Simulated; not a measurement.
# BHCl (doublet): PBE, r2SCAN, PBE0, B3LYP, wB97M-V, B2PLYP, RPA-PBE over vertical spin and charge gaps, cc-pVDZ

How well do these functionals follow the top wave-function level for BHCl (doublet) over vertical spin and charge gaps?

Program: an electronic-structure code, Gaussian basis. Level of theory: cc-pVDZ, all electrons in the functionals, frozen cores in the correlation of double hybrids and RPA. These are calculated values, not measurements.

Plan: PBE, r2SCAN, PBE0, B3LYP, wB97M-V, B2PLYP, RPA-PBE, at charge 0, doublet; charge 0, quartet; charge 1, singlet; charge 1, triplet.

9 further runs of the same task are left out: 5 for a known fault of the program, 4 set aside as unsound or not needed.

**1. The system**

The geometry is a PBE0/def2-TZVP stationary point (not a proven minimum).

3 atoms, charge 0, spin multiplicity 2.

Atoms are counted from 1 here; the program's logs count them from 0.

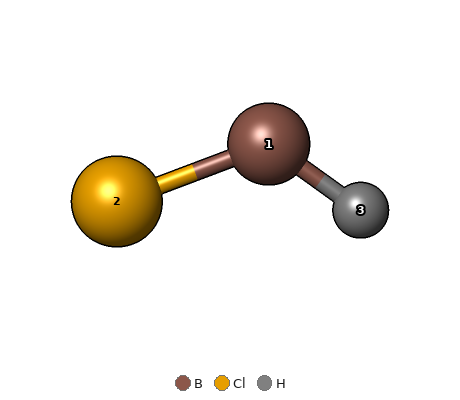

The structure; boron brown, chlorine amber, hydrogen grey; atoms are numbered from 1 in the order of the file.

No dispersion term is added; wB97M-V holds VV10 nonlocal correlation. B3LYP takes the VWN-RPA correlation.

The geometry shown and the zero of energy belong to the point charge 0, doublet. The yardstick, UCCSDTQ, and other wave-function levels (R restricted, U unrestricted, valence and pair active spaces) come from earlier runs.

**2. PBE, charge 0, doublet**

File in.yaml:

```yaml
crystal:
  periodic: [false, false, false]
  atoms:
    - {symbol: B, position_ang: [0.000000, -0.186113, 1.254645]}
    - {symbol: Cl, position_ang: [0.000000, 0.036461, -0.440547]}
    - {symbol: H, position_ang: [0.000000, 0.713740, 2.038566]}
basis:
  gaussian: {orbitals: cc-pVDZ}
magnetization: {spin_polarized: true, initial_magnetization: 1}
hamiltonian: {xc: {name: PBE}}
output: {orbitals: {seedname: orbitals}}
```

Run with:

```console
$ dft run in.yaml --threads 1 --pin off --events-out ev --progress --plain --max-ram 4096MiB --backend cpu
```

The program printed (excerpt; [...] marks lines left out):

```text
Functional definition: PBE
  name "PBE"
  cite "Perdew, Burke & Ernzerhof, Phys. Rev. Lett. 77, 3865 (1996) doi:10.1103/PhysRevLett.77.3865"
  parent pbe
[...]
370 factors; integrals over basis functions are off by at most 9.2e-4 eV
[...]
mean field -13207.39830599 eV, -485.3629354492 hartree, gradient 1.9e-5 eV, S^2 0.752172; 0 other end points of the search recorded, 0 dependent functions left out
reference -13207.39833085 eV, -485.3629363625 hartree; 12, 11 occupied and 25, 26 virtual orbitals, 370 factors
Total energy: -13207.39833085 eV, -485.3629363625 hartree
```

Wall time 0.48 s (1 thread of AMD EPYC 7R13, shared host).

From the report: ⟨S²⟩ of the determinant 0.752 (pure doublet: 0.75).

**3. PBE, charge 0, quartet**

in.yaml: that of step 2 with these lines changed.

```diff
@@ -8,3 +8,3 @@
   gaussian: {orbitals: cc-pVDZ}
-magnetization: {spin_polarized: true, initial_magnetization: 1}
+magnetization: {spin_polarized: true, initial_magnetization: 3}
 hamiltonian: {xc: {name: PBE}}
```

Same command.

The program printed (excerpt; [...] marks lines left out):

```text
Functional definition: PBE
  name "PBE"
  cite "Perdew, Burke & Ernzerhof, Phys. Rev. Lett. 77, 3865 (1996) doi:10.1103/PhysRevLett.77.3865"
  parent pbe
[...]
370 factors; integrals over basis functions are off by at most 9.2e-4 eV
[...]
mean field -13201.87509287 eV, -485.1599611107 hartree, gradient 4.6e-6 eV, S^2 3.752466; 4 other end points of the search recorded, 0 dependent functions left out
reference -13201.87512017 eV, -485.1599621139 hartree; 13, 10 occupied and 24, 27 virtual orbitals, 370 factors
Total energy: -13201.87512017 eV, -485.1599621139 hartree
```

Run time: 0.97 s. Hardware: 1 thread of AMD EPYC 7R13, shared host.

From the report: ⟨S²⟩ of the determinant 3.752 (pure quartet: 3.75).

From charge 0, doublet: +127.4 kcal/mol.

**4. PBE, charge 1, singlet**

in.yaml: that of step 3 with these lines changed.

```diff
@@ -8,3 +8,3 @@
   gaussian: {orbitals: cc-pVDZ}
-magnetization: {spin_polarized: true, initial_magnetization: 3}
+total_charge: 1
 hamiltonian: {xc: {name: PBE}}
```

Same command.

The program printed (excerpt; [...] marks lines left out):

```text
Functional definition: PBE
  name "PBE"
  cite "Perdew, Burke & Ernzerhof, Phys. Rev. Lett. 77, 3865 (1996) doi:10.1103/PhysRevLett.77.3865"
  parent pbe
[...]
370 factors; integrals over basis functions are off by at most 9.2e-4 eV
[...]
mean field -13198.77089237 eV, -485.0458838464 hartree, gradient 1.8e-5 eV, S^2 0.000000; 0 other end points of the search recorded, 0 dependent functions left out
reference -13198.77091671 eV, -485.0458847410 hartree; 11, 11 occupied and 26, 26 virtual orbitals, 370 factors
Total energy: -13198.77091671 eV, -485.0458847410 hartree
```

Run time: 0.34 s. Hardware: 1 thread of AMD EPYC 7R13, shared host.

From charge 0, doublet: +199.0 kcal/mol.

**5. PBE, charge 1, triplet**

in.yaml: that of step 4 with these lines changed.

```diff
@@ -9,2 +9,3 @@
 total_charge: 1
+magnetization: {spin_polarized: true, initial_magnetization: 2}
 hamiltonian: {xc: {name: PBE}}
```

The command is unchanged.

The program printed (excerpt; [...] marks lines left out):

```text
Functional definition: PBE
  name "PBE"
  cite "Perdew, Burke & Ernzerhof, Phys. Rev. Lett. 77, 3865 (1996) doi:10.1103/PhysRevLett.77.3865"
  parent pbe
[...]
370 factors; integrals over basis functions are off by at most 9.2e-4 eV
[...]
mean field -13194.90822469 eV, -484.9039334273 hartree, gradient 4.9e-5 eV, S^2 2.002484; 5 other end points of the search recorded, 0 dependent functions left out
reference -13194.90825087 eV, -484.9039343894 hartree; 12, 10 occupied and 25, 27 virtual orbitals, 370 factors
Total energy: -13194.90825087 eV, -484.9039343894 hartree
```

Run time: 1.1 s. Hardware: 1 thread of AMD EPYC 7R13, shared host.

From the report: ⟨S²⟩ of the determinant 2.002 (pure triplet: 2.00).

From charge 0, doublet: +288.0 kcal/mol.

**6. r2SCAN, charge 0, doublet**

in.yaml: that of step 5 with these lines changed.

```diff
@@ -8,5 +8,3 @@
   gaussian: {orbitals: cc-pVDZ}
-total_charge: 1
-magnetization: {spin_polarized: true, initial_magnetization: 2}
-hamiltonian: {xc: {name: PBE}}
-output: {orbitals: {seedname: orbitals}}
+magnetization: {spin_polarized: true, initial_magnetization: 1}
+hamiltonian: {xc: {name: r2SCAN}}
```

The command is unchanged.

The program printed (excerpt; [...] marks lines left out):

```text
Functional definition: r2SCAN
  name "r2SCAN"
  cite "Furness, Kaplan, Ning, Perdew & Sun, J. Phys. Chem. Lett. 11, 8208 (2020) doi:10.1021/acs.jpclett.0c02405"
  cite "Furness, Kaplan, Ning, Perdew & Sun, J. Phys. Chem. Lett. 11, 9248 (2020) doi:10.1021/acs.jpclett.0c03077"
  parent r2scan
[...]
370 factors; integrals over basis functions are off by at most 9.2e-4 eV
[...]
mean field -13212.54272453 eV, -485.5519893433 hartree, gradient 2.9e-5 eV, S^2 0.753046; 0 other end points of the search recorded, 0 dependent functions left out
reference -13212.54273213 eV, -485.5519896226 hartree; 12, 11 occupied and 25, 26 virtual orbitals, 370 factors
Total energy: -13212.54273213 eV, -485.5519896226 hartree
```

It took 1 s on 1 thread of AMD EPYC 7R13, shared host.

From the report: ⟨S²⟩ of the determinant 0.753 (pure doublet: 0.75).

**7. r2SCAN, charge 0, quartet**

in.yaml: that of step 6 with these lines changed.

```diff
@@ -8,3 +8,4 @@
   gaussian: {orbitals: cc-pVDZ}
-magnetization: {spin_polarized: true, initial_magnetization: 1}
+magnetization: {spin_polarized: true, initial_magnetization: 3}
 hamiltonian: {xc: {name: r2SCAN}}
+output: {forces: true}
```

Launched as before.

The program printed:

```text
Functional definition: r2SCAN
  name "r2SCAN"
  cite "Furness, Kaplan, Ning, Perdew & Sun, J. Phys. Chem. Lett. 11, 8208 (2020) doi:10.1021/acs.jpclett.0c02405"
  cite "Furness, Kaplan, Ning, Perdew & Sun, J. Phys. Chem. Lett. 11, 9248 (2020) doi:10.1021/acs.jpclett.0c03077"
  parent r2scan
  parameter k0 = 0.174
  parameter k1 = 0.065
  parameter a1 = 4.9479
  exchange = r2scan_x(k0 = k0, k1 = k1, a1 = a1)
  correlation = r2scan_c
370 factors; integrals over basis functions are off by at most 9.2e-4 eV
mean field evaluation 1: about -13203.0513 eV, gradient 2.2e1 eV
mean field evaluation 2: about -13194.4367 eV, gradient 4.0e1 eV
mean field evaluation 4: about -13206.8887 eV, gradient 3.5e0 eV
mean field evaluation 8: about -13206.9949 eV, gradient 1.7e-1 eV
mean field evaluation 16: about -13206.9951 eV, gradient 8.3e-5 eV
mean field evaluation 32: about -13206.6209 eV, gradient 2.4e0 eV
mean field -13206.99514332 eV, -485.3481194943 hartree, gradient 1.6e-5 eV, S^2 3.754711; 4 other end points of the search recorded, 0 dependent functions left out
the calculation of the forces begins
reference -13206.99515099 eV, -485.3481197759 hartree; 13, 10 occupied and 24, 27 virtual orbitals, 370 factors
Total energy: -13206.99515099 eV, -485.3481197759 hartree
Atom 0 at     0.000000    -0.186113     1.254645 Å, force     0.000000    -3.680215     2.309335 eV/Å
Atom 1 at     0.000000     0.036461    -0.440547 Å, force    -0.000000     1.310013    -2.532766 eV/Å
Atom 2 at     0.000000     0.713740     2.038566 Å, force    -0.000000     2.370202     0.223431 eV/Å
Dipole moment:     0.000000     0.233970    -0.294994 e Å
```

It took 2.3 s on 1 thread of AMD EPYC 7R13, shared host.

From the report: ⟨S²⟩ of the determinant 3.755 (pure quartet: 3.75).

From charge 0, doublet: +127.9 kcal/mol.

**8. r2SCAN, charge 1, singlet**

in.yaml: that of step 7 with these lines changed.

```diff
@@ -8,3 +8,3 @@
   gaussian: {orbitals: cc-pVDZ}
-magnetization: {spin_polarized: true, initial_magnetization: 3}
+total_charge: 1
 hamiltonian: {xc: {name: r2SCAN}}
```

Launched as before.

The program printed (excerpt; [...] marks lines left out):

```text
Functional definition: r2SCAN
  name "r2SCAN"
  cite "Furness, Kaplan, Ning, Perdew & Sun, J. Phys. Chem. Lett. 11, 8208 (2020) doi:10.1021/acs.jpclett.0c02405"
  cite "Furness, Kaplan, Ning, Perdew & Sun, J. Phys. Chem. Lett. 11, 9248 (2020) doi:10.1021/acs.jpclett.0c03077"
  parent r2scan
[...]
370 factors; integrals over basis functions are off by at most 9.2e-4 eV
[...]
reference -13203.66289757 eV, -485.2256617215 hartree; 11, 11 occupied and 26, 26 virtual orbitals, 370 factors
Total energy: -13203.66289757 eV, -485.2256617215 hartree
Atom 0 at     0.000000    -0.186113     1.254645 Å, force    -0.000000     2.415954    -4.004886 eV/Å
Atom 1 at     0.000000     0.036461    -0.440547 Å, force    -0.000000    -1.499492     2.628632 eV/Å
Atom 2 at     0.000000     0.713740     2.038566 Å, force     0.000000    -0.916462     1.376254 eV/Å
Dipole moment:     0.000000    -0.140665     0.778507 e Å
```

Run time: 0.76 s. Hardware: 1 thread of AMD EPYC 7R13, shared host.

From charge 0, doublet: +204.8 kcal/mol.

**9. r2SCAN, charge 1, triplet**

in.yaml: that of step 8 with these lines changed.

```diff
@@ -9,2 +9,3 @@
 total_charge: 1
+magnetization: {spin_polarized: true, initial_magnetization: 2}
 hamiltonian: {xc: {name: r2SCAN}}
```

Same command.

The program printed:

```text
Functional definition: r2SCAN
  name "r2SCAN"
  cite "Furness, Kaplan, Ning, Perdew & Sun, J. Phys. Chem. Lett. 11, 8208 (2020) doi:10.1021/acs.jpclett.0c02405"
  cite "Furness, Kaplan, Ning, Perdew & Sun, J. Phys. Chem. Lett. 11, 9248 (2020) doi:10.1021/acs.jpclett.0c03077"
  parent r2scan
  parameter k0 = 0.174
  parameter k1 = 0.065
  parameter a1 = 4.9479
  exchange = r2scan_x(k0 = k0, k1 = k1, a1 = a1)
  correlation = r2scan_c
370 factors; integrals over basis functions are off by at most 9.2e-4 eV
mean field evaluation 1: about -13199.0272 eV, gradient 1.2e1 eV
mean field evaluation 2: about -13199.4914 eV, gradient 8.3e0 eV
mean field evaluation 4: about -13199.8934 eV, gradient 2.0e0 eV
mean field evaluation 8: about -13199.9273 eV, gradient 1.4e-2 eV
mean field evaluation 16: about -13199.9273 eV, gradient 4.9e-5 eV
mean field evaluation 32: about -13199.1228 eV, gradient 4.8e-2 eV
mean field -13199.92732979 eV, -485.0883821377 hartree, gradient 2.1e-5 eV, S^2 2.004693; 5 other end points of the search recorded, 0 dependent functions left out
the calculation of the forces begins
reference -13199.92733766 eV, -485.0883824271 hartree; 12, 10 occupied and 25, 27 virtual orbitals, 370 factors
Total energy: -13199.92733766 eV, -485.0883824271 hartree
Atom 0 at     0.000000    -0.186113     1.254645 Å, force     0.000000    -2.460402     1.543397 eV/Å
Atom 1 at     0.000000     0.036461    -0.440547 Å, force    -0.000000     0.921591    -1.525017 eV/Å
Atom 2 at     0.000000     0.713740     2.038566 Å, force     0.000000     1.538811    -0.018379 eV/Å
Dipole moment:    -0.000000     0.090318     0.350514 e Å
```

Wall time 2.4 s (1 thread of AMD EPYC 7R13, shared host).

From the report: ⟨S²⟩ of the determinant 2.005 (pure triplet: 2.00).

From charge 0, doublet: +290.9 kcal/mol.

**10. PBE0, charge 0, doublet**

in.yaml: that of step 9 with these lines changed.

```diff
@@ -8,5 +8,4 @@
   gaussian: {orbitals: cc-pVDZ}
-total_charge: 1
-magnetization: {spin_polarized: true, initial_magnetization: 2}
-hamiltonian: {xc: {name: r2SCAN}}
-output: {forces: true}
+magnetization: {spin_polarized: true, initial_magnetization: 1}
+hamiltonian: {xc: {name: PBE0}}
+output: {orbitals: {seedname: orbitals}}
```

Launched as before.

The program printed (excerpt; [...] marks lines left out):

```text
Functional definition: PBE0
  name "PBE0"
  cite "Adamo & Barone, J. Chem. Phys. 110, 6158 (1999) doi:10.1063/1.478522"
  cite "Perdew, Burke & Ernzerhof, Phys. Rev. Lett. 77, 3865 (1996) doi:10.1103/PhysRevLett.77.3865"
  parent pbe
[...]
370 factors; integrals over basis functions are off by at most 9.2e-4 eV
[...]
mean field -13208.67967227 eV, -485.4100247911 hartree, gradient 1.0e-5 eV, S^2 0.752297; 0 other end points of the search recorded, 0 dependent functions left out
reference -13208.67969097 eV, -485.4100254786 hartree; 12, 11 occupied and 25, 26 virtual orbitals, 370 factors
Total energy: -13208.67969097 eV, -485.4100254786 hartree
```

It took 0.63 s on 1 thread of AMD EPYC 7R13, shared host.

From the report: ⟨S²⟩ of the determinant 0.752 (pure doublet: 0.75).

**11. PBE0, charge 0, quartet**

in.yaml: that of step 10 with these lines changed.

```diff
@@ -8,4 +8,4 @@
   gaussian: {orbitals: cc-pVDZ}
-magnetization: {spin_polarized: true, initial_magnetization: 1}
+magnetization: {spin_polarized: true, initial_magnetization: 3}
 hamiltonian: {xc: {name: PBE0}}
-output: {orbitals: {seedname: orbitals}}
+output: {forces: true, orbitals: {seedname: orbitals}}
```

Launched as before.

The program printed:

```text
Functional definition: PBE0
  name "PBE0"
  cite "Adamo & Barone, J. Chem. Phys. 110, 6158 (1999) doi:10.1063/1.478522"
  cite "Perdew, Burke & Ernzerhof, Phys. Rev. Lett. 77, 3865 (1996) doi:10.1103/PhysRevLett.77.3865"
  parent pbe
  parameter a = 0.25
  parameter kappa = 0.804
  parameter beta = 0.06672455060314922
  exchange = (1 - a)*pbe_x(kappa = kappa, mu = beta*pi^2/3) + a*exact_x
  correlation = pbe_c(beta = beta)
370 factors; integrals over basis functions are off by at most 9.2e-4 eV
mean field evaluation 1: about -13199.8316 eV, gradient 1.9e1 eV
mean field evaluation 2: about -13194.2396 eV, gradient 3.4e1 eV
mean field evaluation 4: about -13202.8487 eV, gradient 1.4e0 eV
mean field evaluation 8: about -13202.9615 eV, gradient 2.1e-1 eV
mean field evaluation 16: about -13202.9621 eV, gradient 5.8e-5 eV
mean field -13202.96212220 eV, -485.1999087016 hartree, gradient 1.0e-5 eV, S^2 3.754290; 1 other end points of the search recorded, 0 dependent functions left out
the calculation of the forces begins
reference -13202.96214265 eV, -485.1999094532 hartree; 13, 10 occupied and 24, 27 virtual orbitals, 370 factors
Total energy: -13202.96214265 eV, -485.1999094532 hartree
Atom 0 at     0.000000    -0.186113     1.254645 Å, force     0.000000    -3.488413     2.336215 eV/Å
Atom 1 at     0.000000     0.036461    -0.440547 Å, force    -0.000000     1.285529    -2.436101 eV/Å
Atom 2 at     0.000000     0.713740     2.038566 Å, force     0.000000     2.202884     0.099887 eV/Å
Dipole moment:     0.000000     0.230884    -0.349767 e Å
```

It took 0.97 s on 1 thread of AMD EPYC 7R13, shared host.

From the report: ⟨S²⟩ of the determinant 3.754 (pure quartet: 3.75).

From charge 0, doublet: +131.8 kcal/mol.

**12. PBE0, charge 1, singlet**

in.yaml: that of step 11 with these lines changed.

```diff
@@ -8,3 +8,3 @@
   gaussian: {orbitals: cc-pVDZ}
-magnetization: {spin_polarized: true, initial_magnetization: 3}
+total_charge: 1
 hamiltonian: {xc: {name: PBE0}}
```

Same command.

The program printed (excerpt; [...] marks lines left out):

```text
Functional definition: PBE0
  name "PBE0"
  cite "Adamo & Barone, J. Chem. Phys. 110, 6158 (1999) doi:10.1063/1.478522"
  cite "Perdew, Burke & Ernzerhof, Phys. Rev. Lett. 77, 3865 (1996) doi:10.1103/PhysRevLett.77.3865"
  parent pbe
[...]
370 factors; integrals over basis functions are off by at most 9.2e-4 eV
[...]
reference -13199.85103729 eV, -485.0855784400 hartree; 11, 11 occupied and 26, 26 virtual orbitals, 370 factors
Total energy: -13199.85103729 eV, -485.0855784400 hartree
Atom 0 at     0.000000    -0.186113     1.254645 Å, force    -0.000000     2.432522    -4.212116 eV/Å
Atom 1 at     0.000000     0.036461    -0.440547 Å, force    -0.000000    -1.533397     2.799032 eV/Å
Atom 2 at     0.000000     0.713740     2.038566 Å, force     0.000000    -0.899124     1.413084 eV/Å
Dipole moment:     0.000000    -0.143230     0.793548 e Å
```

Wall time 0.42 s (1 thread of AMD EPYC 7R13, shared host).

From charge 0, doublet: +203.6 kcal/mol.

(Continued in part 2 of 3.)
